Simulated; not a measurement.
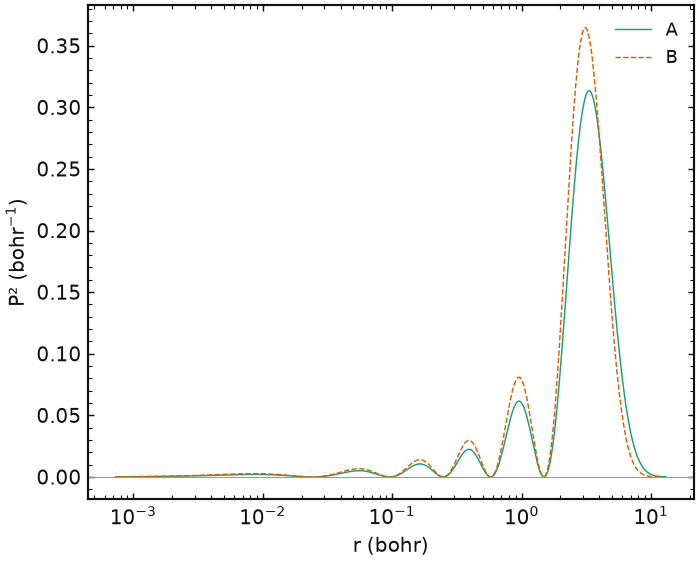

Two charge states of thulium were computed: Tm in [Xe] 4f13 6s2 (open shells shared over both j by 2j + 1); Tm⁺ in [Xe] 4f13 6s1 (open shells shared over both j by 2j + 1). Level of theory: Dirac Kohn-Sham, PBE, spin-unpolarised, spherical densities, finite nucleus. Computed with the in-house radial solver.

The plot shows P² of the 6s orbital in both runs (large components where relativistic).

Which curve belongs to which run?

A is Tm in [Xe] 4f13 6s2 (open shells shared over both j by 2j + 1) (⟨r⟩ = 3.97 bohr, eigenvalue −3.88 eV); B is Tm⁺ in [Xe] 4f13 6s1 (open shells shared over both j by 2j + 1) (⟨r⟩ = 3.59 bohr, eigenvalue −9.16 eV). Fewer electrons screen less, so the orbital shrinks.

Run times: of two timed runs behind this, the shorter took 0.18 s of wall time and the longer 0.37 s, on one thread (processor not recorded).
